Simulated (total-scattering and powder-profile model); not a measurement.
# Ripples and resolution in the pair distribution function of EuBrO

EuBrO (space group P4/nmm, No. 129), a = 3.924 Å and c = 8.015 Å. G(r) was computed from the structure for X-rays, with the data cut at Q = 12, 20 and 35 Å⁻¹.

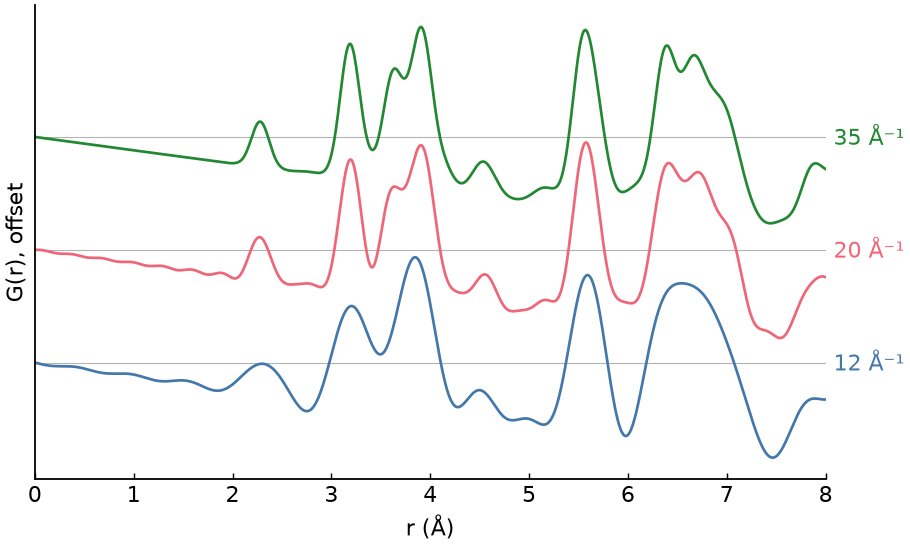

Two distances can be told apart only if they differ by about π/Q_max, which is 0.26 Å at 12 Å⁻¹ and 0.09 Å at 35 Å⁻¹. Thermal motion sets another limit: the pairs at the first distance alone give a peak about 0.21 Å wide, however far the data go. The cut also leaves ripples around every peak, with a period of about 2π/Q_max, 0.52 Å in the lowest curve. They are no distances, though they look like small peaks.
